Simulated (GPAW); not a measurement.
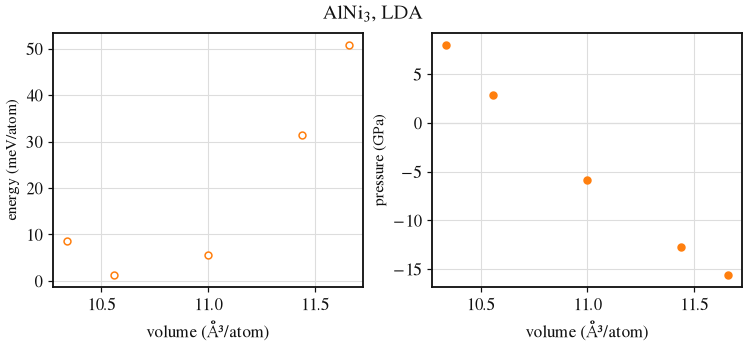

The figure shows the energy and pressure against volume for AlNi₃, space group Fm-3m (No. 225).

Cell as given: a = 3.962 Å, b = 3.962 Å, c = 3.962 Å, α = 60.00°, β = 60.00°, γ = 60.00°; 4 atoms.

Calculation (GPAW 26.7.0): PAW DFT in plane waves, on a grid or in atomic orbitals, collinear spins; energies at scaled volumes of the given cell, shape and fractions fixed, counted from the fit's minimum, third-order Birch-Murnaghan fit. Level: LDA, collinear spin.

k mesh 7×7×7; occupations Fermi–Dirac; smearing width 0.05 eV; potentials GPAW PAW data sets (gpaw data 1.2.1); wave cutoff 600 eV; program settings basis pw.

The points at volume 10.78 Å³/atom and 11.22 Å³/atom are left out of the plot. What values does the calculation give there?

```csv
volume (Å³/atom),energy (meV/atom),pressure (GPa)
10.78,0.45,-1.72
11.22,16.14,-9.48
```

Limits of the calculation: nickel data set pressure off other codes.

Run time: the LDA equation of state behind this (4 atoms in its input) took 9.1 min of wall time on one thread of Arm Neoverse V2. The host was shared with other jobs.
